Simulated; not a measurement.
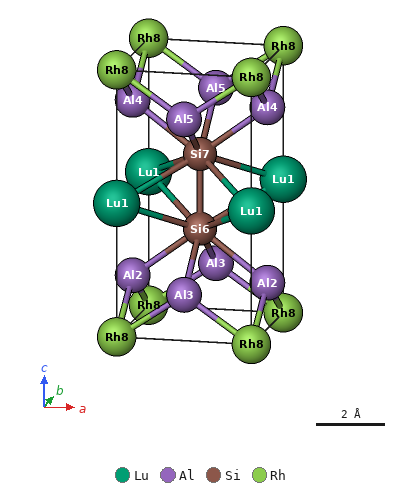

Figure 1. The structure as given in the input (ball-and-stick view of the cell of the calculation, seen slightly off an axis; atoms are numbered from 1 in the order of the input). An atom can appear more than once, as a periodic image.

**Run report: LuAl₄RhSi₂, single-point calculation**

System: LuAl₄RhSi₂ (8 atoms in the cell).
Method: DFT, PBE, plane waves, PAW, no spin polarisation.

The structure derives from an entry of the Crystallography Open Database. Figures and captions count atoms from 1; the log counts them from 0 in places.

What the program printed:
```
Engine: dft, x86_64-unknown-linux-gnu
Pseudopotentials: kind: paw
Pseudopotential: Lu, paw, valence charge 25, recommended cutoff 420 eV (normal), Lu.paw
Pseudopotential: Al, paw, valence charge 3, recommended cutoff 420 eV (normal), Al.paw
Pseudopotential: Si, paw, valence charge 4, recommended cutoff 420 eV (normal), Si.paw
Pseudopotential: Rh, paw, valence charge 17, recommended cutoff 420 eV (normal), Rh.paw
Functional definition: PBE
  parameter kappa = 0.804
  parameter beta = 0.06672455060314922
  exchange = pbe_x(kappa = kappa, mu = beta*pi^2/3)
  correlation = pbe_c(beta = beta)
Crystal: 8 atoms, lattice volume = 140.016 Å³
Basis set: ecut = 420 eV, 2731 PW (Γ), exchange–correlation on 60×60×120 points (8 copies of the dense FFT grid, shifted against one another)
Bands: 39, of which v1, the nominal top of the filled ones, is band 31 counted from 1 (30 counted from 0)
Symmetry: 16 space group operations
Space group: P4/mmm (ITA 123), of the structure as read, at distance tolerance 5.2e-5 Å
k-points: 45 of 256
Non-local potential: Lu, projectors of the file, l = 0: 3, l = 1: 2, l = 2: 2, l = 3: 3
Non-local potential: Al, projectors of the file, l = 0: 2, l = 1: 2, l = 2: 1
Non-local potential: Si, projectors of the file, l = 0: 2, l = 1: 2, l = 2: 2
Non-local potential: Rh, projectors of the file, l = 0: 3, l = 1: 2, l = 2: 2, l = 3: 1
PAW form: soft (Blöchl's): semilocal exchange-correlation on the pseudo side does not see the compensation charge
PAW one-centre angular grid: Lu, 590 points (default); XC on 64 Gauss nodes
PAW one-centre angular grid: Al, 110 points (default); XC on 64 Gauss nodes
PAW one-centre angular grid: Si, 110 points (default); XC on 64 Gauss nodes
PAW one-centre angular grid: Rh, 590 points (default); XC on 64 Gauss nodes
Initial density: superposition of atomic densities (neutral atoms: chi_scale 0, normalization atom), corrected by the library's trained network
Initial wavefunctions: pseudopotential atomic-orbital guess
Functional: x = pbe(κ = 0.804, μ = 0.2195149727645171), c = pbe(β = 0.06672455060314922)
SCF iter   1: F=—  HF=-24560.672662 eV  |F-HF|=—  |Δ(HF+E_count)|=         —  Δρ=3.08e-3  dr2=5.65e-2  ethr=1.77e-3  ⟨swp⟩=9.4  Hψ=9476  notcnv=0  defer=1
preconditioner: resta → none: no Penn estimate of ε∞ (the spectrum reads as a metal's), so the residual is mixed unfiltered; type scf.mixing.eps_inf to filter at a value of your own  [metal: Δε(μ)=0.013 eV  Ē_g=6.850 eV  σ=0.050 eV  W_gap=0.15  ℏωp=21.3 eV]
SCF iter   2: F=—  HF=-24560.744004 eV  |F-HF|=—  |Δ(HF+E_count)|=   7.13e-2  Δρ=9.49e-3  dr2=7.62e-1  ethr=9.11e-5  ⟨swp⟩=4.1  Hψ=4214  notcnv=0  defer=99
SCF iter   3: F=—  HF=-24560.668397 eV  |F-HF|=—  |Δ(HF+E_count)|=   7.56e-2  Δρ=1.47e-3  dr2=3.40e-3  ethr=9.11e-5  ⟨swp⟩=4.2  Hψ=3054  notcnv=0  defer=99
SCF iter   4: F=—  HF=-24560.667977 eV  |F-HF|=—  |Δ(HF+E_count)|=   4.20e-4  Δρ=8.04e-4  dr2=5.23e-4  ethr=5.49e-6  ⟨swp⟩=2.0  Hψ=3198  notcnv=0  defer=31
SCF iter   5: F=—  HF=-24560.668082 eV  |F-HF|=—  |Δ(HF+E_count)|=   1.05e-4  Δρ=3.56e-4  dr2=2.24e-4  ethr=8.44e-7  ⟨swp⟩=2.0  Hψ=2835  notcnv=0  defer=31
SCF iter   6: F=—  HF=-24560.668036 eV  |F-HF|=—  |Δ(HF+E_count)|=   4.62e-5  Δρ=9.31e-5  dr2=9.24e-6  ethr=3.61e-7  ⟨swp⟩=2.1  Hψ=2752  notcnv=0  defer=31
SCF iter   7: F=—  HF=-24560.668150 eV  |F-HF|=—  |Δ(HF+E_count)|=   1.15e-4  Δρ=2.61e-5  dr2=6.52e-7  ethr=1.49e-8  ⟨swp⟩=2.5  Hψ=3542  notcnv=0  defer=31
SCF iter   8: F=-24560.668150 eV  HF=-24560.668150 eV  |F-HF|=3.25e-8  |Δ(HF+E_count)|=   2.80e-7  Δρ=7.76e-6  dr2=5.90e-8  ethr=1.61e-10  ⟨swp⟩=13.4  Hψ=11630  notcnv=0
SCF 1 converged in 8 iterations: F = -24560.668150 eV  dr2 = 5.90e-8
  greatest PAW one-centre occupation: 1.000 electrons in one spin orbital (limit 2), on the Rh atom at site 7 (counted from 0), in its partial waves of l = 0
```

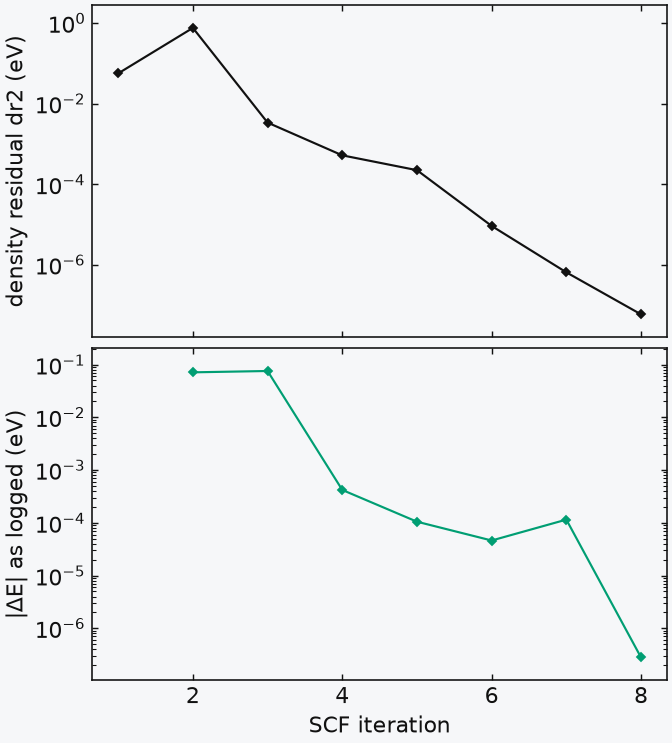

Figure 2. Convergence of the self-consistent field: density residual dr2 and size of the energy change against the SCF iteration. The residual comes down, with one marked jump up, by a factor of about 15, at step 2.

```
SCF converged after 8 iterations
Free energy (F): -24560.668150 eV
Harris-Foulkes:  -24560.668150 eV  (|F-HF|=3.25e-8)
Internal energy: -24560.662568 eV  (E = F + TS)
E sigma→0 (E₀):  -24560.665359 eV
Entropy (-TS):   -0.005582 eV (-0.698 meV/atom)
Fermi energy:    11.212378 eV
--- Per-component energies (eV) ---
  E_band       = -255.973406
  E_kinetic    = 1169.919054
  E_local      = -11101.564539  (includes V_loc(G=0)·N_el)
  E_nonlocal   = 1021.894723
  E_hartree    = 4670.552898
  E_xc         = -712.803287
  E_vxc        = -750.815192  (∫ρ·V_xc dr)
  E_paw        = -13855.503421  (= ΣΔE_a)
  E_vpaw       = 63.478072  (= ΣTr[D̂ρ^β])
  E_aug_tail   = 0.000900  (compensation charges beyond the density's cutoff)
  E_ewald      = -5753.158895
  E_smearing   = -0.005582  (= −TS)
  E_closure    = 0.000000  (closes the sum)
  Σ components = -24560.668150   (vs F -24560.668150, Δ=0.00e0)
--- Forces (eV/Å), atoms counted from 1 ---
  atom   1  Lu     0.00000000     0.00000000     0.00000000
  atom   2  Al     0.00000000     0.00000000    -0.00327691
  atom   3  Al     0.00000000     0.00000000    -0.00327691
  atom   4  Al     0.00000000     0.00000000     0.00327691
  atom   5  Al     0.00000000     0.00000000     0.00327691
  atom   6  Si     0.00000000     0.00000000     0.00163734
  atom   7  Si     0.00000000     0.00000000    -0.00163734
  atom   8  Rh    -0.00000000     0.00000000     0.00000000
  max |Σ_I F_I| component: 3.47e-17 eV/Å
--- Stress (GPa, compression-positive) ---
       -0.019080       0.000000       0.000000
        0.000000      -0.019080       0.000000
        0.000000       0.000000       0.031403
  P = ⅓ Tr σ = -0.0023 GPa (-0.023 kbar)
--- Band table (eV; the first three rows and the last of 45) ---
  k-point 0: bands = ["-67.5795", "-46.0296", "-35.5279", "-35.5279", "-35.5121", "-16.7275", "-16.6583", "-16.6583", "-0.4867", "1.4024", "2.5598", "5.1888", "5.2020", "5.2020", "5.2023", "5.2093", "5.2093", "5.2132", "5.9082", "6.6191", "6.9808", "6.9808", "8.0349", "8.0349", "8.4080", "8.5343", "8.5818", "9.2191", "9.5541", "9.5541", "10.7210", "11.1178", "11.3400", "11.3400", "11.8475", "12.8656", "13.7214", "13.9147", "14.4137"]
  k-point 1: bands = ["-67.5795", "-46.0296", "-35.5279", "-35.5279", "-35.5121", "-16.7275", "-16.6583", "-16.6583", "-0.3990", "0.9716", "3.2531", "5.1800", "5.2014", "5.2020", "5.2020", "5.2089", "5.2089", "5.2132", "5.8952", "5.9157", "6.9731", "6.9731", "7.8987", "8.1429", "8.1429", "8.4085", "9.1302", "9.2608", "9.2608", "9.9519", "10.6505", "11.3219", "11.7669", "11.7669", "11.9368", "12.8570", "13.7153", "13.8639", "14.3093"]
  k-point 2: bands = ["-67.5795", "-46.0296", "-35.5279", "-35.5279", "-35.5121", "-16.7275", "-16.6583", "-16.6583", "-0.2780", "0.6421", "4.3477", "4.6424", "5.2005", "5.2019", "5.2019", "5.2084", "5.2084", "5.2132", "5.2333", "5.9233", "6.9658", "6.9658", "7.8430", "8.3019", "8.3019", "8.4090", "8.9639", "8.9639", "9.0515", "10.2043", "11.3344", "11.5349", "11.9583", "12.2429", "12.2429", "12.8485", "13.7462", "13.7914", "14.0906"]
  k-point 44: bands = ["-67.5794", "-46.0283", "-35.5306", "-35.5306", "-35.5112", "-16.7177", "-16.6973", "-16.6973", "1.2269", "3.3035", "4.8434", "4.8434", "4.8478", "4.8478", "5.2005", "5.2166", "5.2166", "5.2241", "5.2304", "5.2307", "5.2307", "6.1849", "6.5661", "7.2441", "7.3367", "7.5500", "7.5500", "8.1100", "8.4205", "8.4205", "8.7647", "11.7361", "12.1440", "12.1440", "12.7229", "13.3946", "14.4566", "14.8724", "14.9616"]
```

This output came from the following input.

Input file:
```yaml
crystal:
  lattice:
    - [4.1323333123, 0.0, 0.0]
    - [0.0, 4.1323333123, 0.0]
    - [0.0, 0.0, 8.1994999326]
  atoms:
    - { symbol: Lu, position: [0.0, 0.0, 0.5] }
    - { symbol: Al, position: [0.0, 0.5, 0.1714936943] }
    - { symbol: Al, position: [0.5, 0.0, 0.1714936943] }
    - { symbol: Al, position: [0.0, 0.5, 0.8285063057] }
    - { symbol: Al, position: [0.5, 0.0, 0.8285063057] }
    - { symbol: Si, position: [0.5, 0.5, 0.3600498842] }
    - { symbol: Si, position: [0.5, 0.5, 0.6399501158] }
    - { symbol: Rh, position: [0.0, 0.0, 0.0] }
basis:
  ecutwfc: 420
kpoints:
  mp_grid: { grid: [8, 8, 4] }
hamiltonian:
  xc: pbe
scf:
  occupations: { method: gaussian, width: 0.05 }
  mixing: { preconditioner: resta }
  lower_state_search: "off"
output:
  forces: true
  eigenvalues: true
  stress: true
```

Launched with:
```bash
dft run input.yaml --threads 8 --pin off --max-ram 14336MiB --backend cpu --events-out ev --progress --plain --runs-dir out
```

Summary:

| quantity | value |
| --- | --- |
| outcome | converged |
| space group (tolerance 0.01 Å) | P4/mmm (123) |
| electrons treated | 62 |
| free energy | −24560.6682 eV |
| Fermi energy | 11.212 eV |
| gap on the k-point mesh | none (metallic) |
| pressure | 0.00 GPa |
| largest force (length of the vector) | 0.003 eV/Å |
| hardware | 8 threads of AMD EPYC (Zen 3), 32 GiB of memory available, shared host |
| wall time | 2.9 s (CPU time 19 s) |
| peak memory | 0.76 GiB |

Settings chosen away from the usual ones: scf.mixing.preconditioner set to resta; scf.lower_state_search set to off.
